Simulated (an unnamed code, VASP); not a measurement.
# CaS (Oldhamite): VASP beside the unnamed code

Wanted: the spread between two codes on one cell, functional and k mesh.

Calculated with the unnamed code; plane waves, with VASP 6.6.1 beside it; relaxation of cell and atoms at PBE and relaxation of cell and atoms at PBEsol with D3(BJ).

The database entry behind the starting cell differs from later determinations by our own check (0.1 to 0.3 % short, probably kX units), so it need not match the best structure at ambient conditions.

## (1) The starting structure

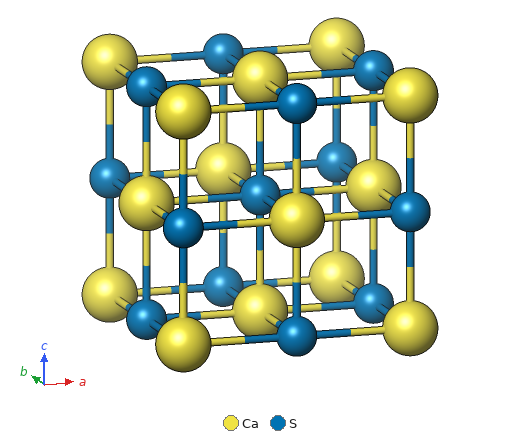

The starting structure, seen slightly off an axis (calcium yellow, sulfur blue). This picture shows the conventional cell, with its axes. Some periodic images of atoms are drawn too.

As a file:

```xyz
2
Lattice="0.0000 2.8712 2.8712 2.8712 0.0000 2.8712 2.8712 2.8712 0.0000" Properties=species:S:1:pos:R:3 pbc="T T T"
Ca    0.0000    0.0000    0.0000
S     2.8712    2.8712    2.8712
```

## (2) VASP: relaxation of cell and atoms, PBE

The relaxed volume is the usual yardstick between codes: its relative difference is about their pressure difference at one cell divided by the bulk modulus.

Lines of VASP's logs that name or quote its potential files are left out.

The input, INCAR:

```
SYSTEM = CaS
PREC = Accurate
ENCUT = 450
EDIFF = 1E-06
NELM = 100
ISMEAR = 0
SIGMA = 0.03
LREAL = .FALSE.
ALGO = Normal
GGA = PE
NBANDS = 14
LORBIT = 11
LWAVE = .FALSE.
LCHARG = .FALSE.
KPAR = 4
IBRION = 2
NSW = 50
ISIF = 3
EDIFFG = -0.006
```

The input, POSCAR:

```
CaS
1.0
    0.0000000000      2.8711503456      2.8711503456
    2.8711503456      0.0000000000      2.8711503456
    2.8711503456      2.8711503456      0.0000000000
Ca S
1 1
Direct
    0.0000000000      0.0000000000      0.0000000000
    0.5000000000      0.5000000000      0.5000000000
```

The input, KPOINTS:

```
Automatic mesh
0
Gamma
6 6 6
0 0 0
```

The projector-augmented-wave data sets are Ca_sv and S (PBE family, release 64).

Run with:

```bash
> mpirun -np 4 vasp_std
```

Numbers of over 12 decimals in the logs are rounded to 6 here.

What it wrote:

```text
[banner, memory and clock lines left out]
running    4 mpi-ranks, on    1 nodes
 distrk:  each k-point on    1 cores,    4 groups
 distr:  one band on    1 cores,    1 groups

 POSCAR found type information on POSCAR CaS
 POSCAR found :  2 types and       2 ions
 LDA part: xc-table for (Slater+PW92), standard interpolation
 POSCAR, INCAR and KPOINTS ok, starting setup
 FFT: planning ... GRIDC
 FFT: planning ... GRID_SOFT
 FFT: planning ... GRID
 WAVECAR not read
 entering main loop
       N       E                     dE             d eps       ncg     rms          rms(c)
DAV:   1     0.103642793892E+03    0.10364E+03   -0.70961E+03   448   0.953E+02
DAV:   2    -0.577874825285E+01   -0.10942E+03   -0.10368E+03   568   0.254E+02
DAV:   3    -0.103626004552E+02   -0.45839E+01   -0.45457E+01   606   0.492E+01
DAV:   4    -0.106224607255E+02   -0.25986E+00   -0.25981E+00   636   0.103E+01
DAV:   5    -0.106250348172E+02   -0.25741E-02   -0.25739E-02   598   0.119E+00    0.504E+00
DAV:   6    -0.103610434614E+02    0.26399E+00   -0.51312E-01   520   0.355E+00    0.337E+00
DAV:   7    -0.103554070841E+02    0.56364E-02   -0.12009E-01   628   0.213E+00    0.178E+00
DAV:   8    -0.103625101665E+02   -0.71031E-02   -0.20475E-02   484   0.120E+00    0.244E-01
DAV:   9    -0.103622348036E+02    0.27536E-03   -0.12223E-03   562   0.313E-01    0.897E-02
DAV:  10    -0.103625225464E+02   -0.28774E-03   -0.37722E-04   590   0.139E-01    0.277E-02
DAV:  11    -0.103625606968E+02   -0.38150E-04   -0.85069E-05   496   0.809E-02    0.197E-02
DAV:  12    -0.103625600507E+02    0.64610E-06   -0.42910E-06   584   0.145E-02
   1 F= -.10362560E+02 E0= -.10362560E+02  d E =-.103626E+02
 curvature:   0.00 expect dE= 0.000E+00 dE for cont linesearch  0.000E+00
 trial: gam= 0.00000 g(F)=  0.241E-60 g(S)=  0.345E-02 ort = 0.000E+00 (trialstep = 0.100E+01)
 search vector abs. value=  0.345E-02
 bond charge predicted
       N       E                     dE             d eps       ncg     rms          rms(c)
DAV:   1    -0.103859524476E+02   -0.23392E-01   -0.59440E-01   568   0.725E+00    0.102E+00
DAV:   2    -0.103685942213E+02    0.17358E-01   -0.42730E-02   558   0.183E+00    0.451E-01
DAV:   3    -0.103635487009E+02    0.50455E-02   -0.21603E-02   766   0.117E+00    0.231E-01
DAV:   4    -0.103637618434E+02   -0.21314E-03   -0.57982E-04   526   0.233E-01    0.122E-01
DAV:   5    -0.103639897502E+02   -0.22791E-03   -0.50991E-04   704   0.716E-02    0.294E-02
DAV:   6    -0.103639915807E+02   -0.18304E-05   -0.89939E-06   490   0.224E-02    0.194E-02
DAV:   7    -0.103639912267E+02    0.35397E-06   -0.29817E-07   350   0.643E-03
   2 F= -.10363991E+02 E0= -.10363991E+02  d E =-.143118E-02
 trial-energy change:   -0.001431  1 .order   -0.001424   -0.003446    0.000598
 step:   0.8535(harm=  0.8521)  dis= 0.00000  next Energy=   -10.364035 (dE=-0.147E-02)
 bond charge predicted
       N       E                     dE             d eps       ncg     rms          rms(c)
DAV:   1    -0.103645013142E+02   -0.50973E-03   -0.12653E-02   538   0.107E+00    0.144E-01
DAV:   2    -0.103641489881E+02    0.35233E-03   -0.90349E-04   534   0.263E-01    0.650E-02
DAV:   3    -0.103640411788E+02    0.10781E-03   -0.47089E-04   766   0.172E-01    0.332E-02
DAV:   4    -0.103640432869E+02   -0.21081E-05   -0.12715E-05   514   0.344E-02    0.180E-02
DAV:   5    -0.103640418373E+02    0.14496E-05   -0.10401E-05   692   0.102E-02    0.432E-03
DAV:   6    -0.103640417496E+02    0.87713E-07   -0.17962E-07   296   0.329E-03
   3 F= -.10364042E+02 E0= -.10364042E+02  d E =-.148170E-02
 curvature:  -0.43 expect dE=-0.227E-06 dE for cont linesearch -0.227E-06
 trial: gam= 0.00000 g(F)=  0.438E-60 g(S)=  0.532E-06 ort =-0.428E-04 (trialstep = 0.971E+00)
 search vector abs. value=  0.532E-06
 reached required accuracy - stopping structural energy minimisation
```

OUTCAR, selected parts (step 2):

```text
ion  position               nearest neighbor table
   1  0.000  0.000  0.000-   2 2.87   2 2.87   2 2.87   2 2.87   2 2.87   2 2.87
   2  0.500  0.500  0.500-   1 2.87   1 2.87   1 2.87   1 2.87   1 2.87   1 2.87

  LATTYP: Found a face centered cubic cell.
 ALAT       =     5.7423006912

 Subroutine GETGRP returns: Found 48 space group operations
 (whereof 48 operations were pure point group operations)

The static configuration has the point symmetry O_h .

 Found     16 irreducible k-points:

   k-points           NKPTS =     16   k-points in BZ     NKDIM =     16   number of bands    NBANDS=     14

   dimension x,y,z NGX =    28 NGY =   28 NGZ =   28
   dimension x,y,z NGXF=    56 NGYF=   56 NGZF=   56

   ENCUT  =  450.0 eV  33.07 Ry    5.75 a.u.   7.02  7.02  7.02*2*pi/ulx,y,z

   NELECT =      16.0000    total number of electrons

 k-points in reciprocal lattice and weights: Automatic mesh
   0.00000000  0.00000000  0.00000000       0.005
   0.16666667  0.00000000  0.00000000       0.037
   0.33333333  0.00000000  0.00000000       0.037
   0.50000000  0.00000000  0.00000000       0.019
   0.16666667  0.16666667  0.00000000       0.028
   0.33333333  0.16666667  0.00000000       0.111
   0.50000000  0.16666667  0.00000000       0.111
  -0.33333333  0.16666667  0.00000000       0.111
  -0.16666667  0.16666667  0.00000000       0.056
[...]
-0.33333333  0.33333333  0.16666667       0.111
  -0.33333333  0.50000000  0.16666667       0.056

 average (electrostatic) potential at core
       1 -45.4504       2 -86.8606

 E-fermi :   2.8162

 k-point     1 :       0.0000    0.0000    0.0000
  band No.  band energies     occupation
    ...
      4     -17.5673      2.00000
      5      -8.6396      2.00000
      6       2.6495      2.00000
      7       2.6495      2.00000
      8       2.6495      2.00000
      9       6.7258      0.00000
     10       6.8136      0.00000
     11       6.8136      0.00000
     12       6.8136      0.00000
     13       7.3991      0.00000
    ...

 k-point     2 :       0.1667    0.0000    0.0000
  band No.  band energies     occupation
    ...
      4     -17.5705      2.00000
      5      -8.4592      2.00000
      6       1.6176      2.00000
      7       2.2906      2.00000
      8       2.2906      2.00000
      9       6.8127      0.00000
     10       7.1966      0.00000
     11       7.1966      0.00000
     12       7.9554      0.00000
     13       8.0856      0.00000
    ...

 k-point     3 :       0.3333    0.0000    0.0000
  band No.  band energies     occupation
    ...
      4     -17.5769      2.00000
      5      -8.0682      2.00000
      6       0.1907      2.00000
      7       1.7407      2.00000
      8       1.7407      2.00000
      9       7.1719      0.00000
     10       8.1098      0.00000
     11       8.1098      0.00000
     12       9.2530      0.00000
     13       9.5689      0.00000
    ...

  Total        0.0027121      0.0027121      0.0027121      0.0000000     -0.0000000      0.0000000
  in kB        0.0930419      0.0930419      0.0930419      0.0000000     -0.0000000      0.0000000
  external PRESSURE =       0.0930419 kB  Pullay stress =       0.0000000 kB

  energy-cutoff  :      450.00
  volume of cell :       46.70
      direct lattice vectors                 reciprocal lattice vectors
     0.000000000  2.858252704  2.858252704    -0.174932048  0.174932048  0.174932048
     2.858252704  0.000000000  2.858252704     0.174932048 -0.174932048  0.174932048
     2.858252704  2.858252704 -0.000000000     0.174932048  0.174932048 -0.174932048

 POSITION                                       TOTAL-FORCE (eV/Angst)
 -----------------------------------------------------------------------------------
      0.00000      0.00000     -0.00000         0.000000     -0.000000     -0.000000
      2.85825      2.85825      2.85825         0.000000      0.000000      0.000000
 -----------------------------------------------------------------------------------
    total drift:                                0.000000      0.000000      0.000000

  FREE ENERGIE OF THE ION-ELECTRON SYSTEM (eV)
  ---------------------------------------------------
  free  energy   TOTEN  =       -10.3640417496 eV

  energy  without entropy=      -10.3640417496  energy(sigma->0) =      -10.36404175

 reached required accuracy - stopping structural energy minimisation

 total charge
# of ion       s       p       d       tot
------------------------------------------
    1        2.032   5.856   0.237   8.124
    2        1.314   2.471   0.000   3.785
--------------------------------------------------
tot          3.345   8.327   0.237  11.909

[... 3 further parts left out ...]
```

## (3) the unnamed code: relaxation of cell and atoms, PBE

The unnamed code runs on its default PAW (the set named soft_2) files.

The same cell, functional, mesh and smearing now go to the unnamed code, which takes its cutoff from its data sets.

The input, input.yaml:

```yaml
crystal:
  lattice:
    - [0.0, 2.8711503456, 2.8711503456]
    - [2.8711503456, 0.0, 2.8711503456]
    - [2.8711503456, 2.8711503456, 0.0]
  atoms:
    - { symbol: Ca, position: [0.0, 0.0, 0.0] }
    - { symbol: S, position: [0.5, 0.5, 0.5] }
hamiltonian:
  xc: pbe
  pseudopotentials: { kind: paw }
kpoints:
  mp_grid: { grid: [6, 6, 6] }
scf:
  occupations: { method: gaussian, width: 0.03 }
relax:
  f_tol: 0.01
  max_steps: 60
  cell: { stress_tol: 0.05 }
output:
  forces: true
  stress: true
```

Run with:

```bash
> dft run input.yaml --threads 4 --pin off --max-ram 9216MiB --backend cpu --events-out ev --progress --plain --runs-dir out
```

What it wrote:

```text
Engine: dft, aarch64-unknown-linux-gnu
Pseudopotentials: kind: paw
Pseudopotential: Ca, paw, valence charge 10, recommended cutoff 420 eV (normal), Ca.paw
Pseudopotential: S, paw, valence charge 6, recommended cutoff 420 eV (normal), S.paw
Functional definition: PBE
  parameter kappa = 0.804
  parameter beta = 0.066725
  exchange = pbe_x(kappa = kappa, mu = beta*pi^2/3)
  correlation = pbe_c(beta = beta)
Crystal: 2 atoms, lattice volume = 47.337 Å³
Basis set: ecut = 420 eV, 941 PW (Γ), exchange–correlation on 60×60×60 points (8 copies of the dense FFT grid, shifted against one another)
Bands: 12, of which v1, the nominal top of the filled ones, is band 8 counted from 1 (7 counted from 0)
Symmetry: 48 space group operations
Space group: Fm-3m (ITA 225), of the structure as read, at distance tolerance 3.6e-5 Å
k-points: 16 of 216
Non-local potential: Ca, projectors of the file, l = 0: 3, l = 1: 2, l = 2: 2
Non-local potential: S, projectors of the file, l = 0: 2, l = 1: 2, l = 2: 2
PAW form: soft (Blöchl's): semilocal exchange-correlation on the pseudo side does not see the compensation charge
PAW one-centre angular grid: Ca, 110 points (default); XC on 64 Gauss nodes
PAW one-centre angular grid: S, 110 points (default); XC on 64 Gauss nodes
Initial density: superposition of atomic densities (neutral atoms: chi_scale 0, normalization atom), corrected by the library's trained network
Initial wavefunctions: pseudopotential atomic-orbital guess
Functional: x = pbe(κ = 0.804, μ = 0.219515), c = pbe(β = 0.066725)
SCF iter   1: F=—  HF=-2723.259507 eV  |F-HF|=—  |Δ(HF+E_count)|=         —  Δρ=3.77e-4  dr2=4.77e-5  ethr=1.77e-3  ⟨swp⟩=6.6  Hψ=1320  notcnv=0
preconditioner: auto → none  [insulator: Δε(μ)=2.409 eV  Ē_g=9.155 eV  σ=0.030 eV  W_gap=1.00  n_scr=14 (ndim 8)  ℏωp=15.3 eV  f_vac=0.000  D(μ)=0.00/eV (n_scr^D=0)  ε∞_Penn≈3.8]
SCF iter   2: F=—  HF=-2723.259526 eV  |F-HF|=—  |Δ(HF+E_count)|=   1.97e-5  Δρ=3.02e-4  dr2=7.18e-5  ethr=2.98e-7  ⟨swp⟩=3.1  Hψ=493  notcnv=0
SCF iter   3: F=—  HF=-2723.259523 eV  |F-HF|=—  |Δ(HF+E_count)|=   3.66e-6  Δρ=8.90e-5  dr2=1.49e-6  ethr=2.98e-7  ⟨swp⟩=2.2  Hψ=271  notcnv=0
SCF iter   4: F=—  HF=-2723.259533 eV  |F-HF|=—  |Δ(HF+E_count)|=   9.93e-6  Δρ=4.39e-5  dr2=5.21e-7  ethr=9.28e-9  ⟨swp⟩=2.1  Hψ=289  notcnv=0
iter 5 did not close the SCF: its close was put off for the readings that it lacked (scf_convergence_deferred on its scf_iter line)
SCF iter   5: F=-2723.259535 eV  HF=-2723.259535 eV  |F-HF|=4.97e-8  |Δ(HF+E_count)|=   2.49e-6  Δρ=1.12e-5  dr2=8.63e-8  ethr=3.26e-9  ⟨swp⟩=2.8  Hψ=317  notcnv=0
SCF iter   6: F=-2723.259535 eV  HF=-2723.259535 eV  |F-HF|=6.80e-9  |Δ(HF+E_count)|=   1.28e-9  Δρ=3.83e-6  dr2=1.01e-8  ethr=5.40e-10  ⟨swp⟩=2.5  Hψ=632  notcnv=0
SCF 1 converged in 6 iterations: F = -2723.259535 eV  dr2 = 1.01e-8
  greatest PAW one-centre occupation: 0.995 electrons in one spin orbital (limit 2), on the Ca atom at site 0 (counted from 0), in its partial waves of l = 0
relax step   1: F+E_penalty+E_count = -2723.25953525 eV  Δ(F+E_penalty+E_count) = +0.000e0 eV  max|allowed force component| = 9.729e-30 eV/Å  Δτ_max = 0.0000 Å  P = -0.876 GPa  Ω = 47.337 Å³  (6 SCF iters, dr2 threshold 1.00e-7 eV, accepted)
[...]
relax step   2: F+E_penalty+E_count = -2723.26117085 eV  Δ(F+E_penalty+E_count) = -1.636e-3 eV  max|allowed force component| = 9.466e-30 eV/Å  Δτ_max = 0.0000 Å  P = +0.433 GPa  Ω = 46.244 Å³  energy of the carried Pulay correction = +3.632e-5 eV  (5 SCF iters, dr2 threshold 2.00e-7 eV, accepted)
[...]
relax step   3: F+E_penalty+E_count = -2723.26162466 eV  Δ(F+E_penalty+E_count) = -4.538e-4 eV  max|allowed force component| = 8.546e-31 eV/Å  Δτ_max = 0.0000 Å  P = -0.011 GPa  Ω = 46.600 Å³  energy of the carried Pulay correction = +2.439e-5 eV  (4 SCF iters, dr2 threshold 2.00e-7 eV, accepted)
[...]
relax step   4: F+E_penalty+E_count = -2723.26160326 eV  Δ(F+E_penalty+E_count) = +2.140e-5 eV  max|allowed force component| = 1.939e-30 eV/Å  Δτ_max = 0.0000 Å  P = -0.011 GPa  Ω = 46.600 Å³  stress off target by 1.10e-2 GPa  SCF on the basis re-selected at this cell (its energy is not comparable with the rows above)  (5 SCF iters)
basis re-selected at this cell: Δ(F+E_penalty+E_count) = +2.140e-5 eV, ΔP = -0.000 GPa vs the last step (what re-selecting the basis moved, of the pressure what is left beyond the Pulay correction that the steps carried, after the strain that the cell walked since its last selection, with what the two solves' SCF thresholds leave and, on support functions, any second-order correction that the steps lacked; it is no measure of the basis error at this ecutwfc). The dense FFT grid was sized anew with the basis: this SCF ran on 27×27×27 points, the steps before it on 30×30×30, so part of this shift can come from that change (see relax.cell in the input reference). [rest of the remark cut]
SCF converged after 5 iterations
Free energy (F): -2723.261603 eV
Harris-Foulkes:  -2723.261603 eV  (|F-HF|=3.18e-12)
Internal energy: -2723.261603 eV  (E = F + TS)
E sigma→0 (E₀):  -2723.261603 eV
Fermi energy:    7.066435 eV
--- Per-component energies (eV) ---
  E_band       = -136.237274
  E_kinetic    = 386.286259
  E_local      = -827.724350  (includes V_loc(G=0)·N_el)
  E_nonlocal   = 91.642679
  E_hartree    = 271.861160
  E_xc         = -235.946801
  E_vxc        = -260.719448  (∫ρ·V_xc dr)
  E_paw        = -1458.653399  (= ΣΔE_a)
  E_vpaw       = -69.444718  (= ΣTr[D̂ρ^β])
  E_aug_tail   = -0.000004  (compensation charges beyond the density's cutoff)
  E_ewald      = -950.727147
  E_smearing   = -0.000000  (= −TS)
  E_closure    = 0.000000  (closes the sum)
  Σ components = -2723.261603   (vs F -2723.261603, Δ=0.00e0)
--- Forces (eV/Å), atoms counted from 1 ---
  atom   1  Ca    -0.00000000     0.00000000     0.00000000
  atom   2  S      0.00000000    -0.00000000     0.00000000
  max |Σ_I F_I| component: 2.96e-30 eV/Å
--- Stress (GPa, compression-positive) ---
       -0.011046      -0.000000      -0.000000
       -0.000000      -0.011046      -0.000000
       -0.000000      -0.000000      -0.011046
  P = ⅓ Tr σ = -0.0110 GPa (-0.110 kbar)
--- Relaxed structure (3 steps of the walk, 3 accepted, 1 SCFs on fresh bases) ---
  F+E_penalty+E_count = -2723.26160326 eV   max|allowed force component| = 1.939e-30 eV/Å   (the final SCF, on the basis selected at the relaxed cell)
  cell:  # Å, volume = 46.6000 Å³
    - [0, 2.856178, 2.856178]
    - [2.856178, 0, 2.856178]
    - [2.856178, 2.856178, 0]
  atoms:
    - { symbol: Ca, position: [0, 0, 0] }
    - { symbol: S, position: [0.5, 0.5, 0.5] }
```

Run time: 0.81 s. Hardware: 4 threads of Arm Neoverse V2, shared host; peak memory 0.29 GiB; 2.4 s of CPU time.

## (4) Differences

Known differences besides the PAW data sets themselves: both relaxations stop at a tolerance, which leaves soft axes loose, and VASP keeps its plane-wave basis; the cutoff is 420 eV in the unnamed code and 450 eV in VASP; VASP leaves aspherical gradient terms in its spheres out (LASPH is not set), the unnamed code keeps them; the unnamed code adds a Pulay correction to the stress that steers its cell, VASP none. Total energies have different zeros and are not compared.

Compared:

```csv
quantity,unnamed code,VASP,difference
volume (Å³),46.60,46.70,-0.22 %
"edge a after relaxation, in the typed setting (Å)",4.039,4.042,-0.07 %
```

The walks stopped with -0.01 GPa left in the unnamed code and 0.01 GPa in VASP; each walk ends within a tolerance, so the volume difference is uncertain by about these residues over the bulk modulus, most in soft cells.

[end of part 1 of 2]

[Lines on the potential files, build, host, timing and source positions are cut from VASP's logs without a mark.]

[Logs are printed without paths, hosts, clocks, repeated set-up lines and the standing remarks that a program may print on its own settings, such as how far it seeks lower states.]

[Hosts, paths, dates, database ids (printed as entryN), source tags and the programs' standing remarks are cut or masked in the printed files.]
